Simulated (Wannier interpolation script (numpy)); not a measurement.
# Berry curvature of FeNi₃

Awaruite (FeNi₃), cubic, space group Pm3̄m (No. 221); a = 3.545 Å. PBE with spin–orbit coupling in Quantum ESPRESSO; Wannier functions on 4 × 4 × 4 k-points give the curvature at any point between. The map shows the x component of the Berry curvature of the filled states on the plane through Γ at right angles to x, over one repeat of the reciprocal lattice. x, y and z run along the cube edges. The majority spins point along [1 1 1]; turning them round would reverse the colours.

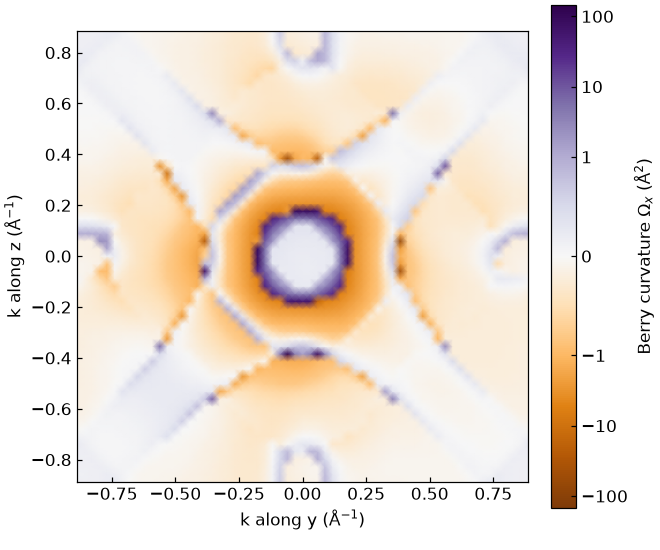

The curvature is very uneven: 0.8 % of the points hold half of its total size. Sampled on 61 × 61 points, the values run from −65 to 147 Å², and the colour scale is logarithmic away from zero. The points lie 0.030 Å⁻¹ apart; finer structure doesn't show, so thin lines can break up into dashes, and the extremes depend on the spacing. Large values arise where a filled and an empty band nearly touch. Sums over the zone, such as the Hall conductivity, therefore need dense meshes.

Values given without a source come from calculations.

Wall times in the study that this comes from, which may hold more runs than are used here (PBE, spin-orbit, FeNi3, 4 atoms, cutoff 1129.3 eV), on shared hosts:

| program | run | k-mesh | hardware | wall time |
| --- | --- | --- | --- | --- |
| Quantum ESPRESSO's pw.x | SCF | 6×6×6 | 8 MPI ranks of Arm Neoverse N1 | 2.6 min |
| Quantum ESPRESSO's pw.x | states at fixed density | 4×4×4 | 8 MPI ranks of Arm Neoverse N1 | 7.5 min |
| Wannier interpolation script | sums over meshes up to 72×72×72 | 4×4×4 | 8 threads of Arm Neoverse N1 | 6.6 min |

Each time is that of one step. Some steps read the files of earlier runs, which need not all be listed here.
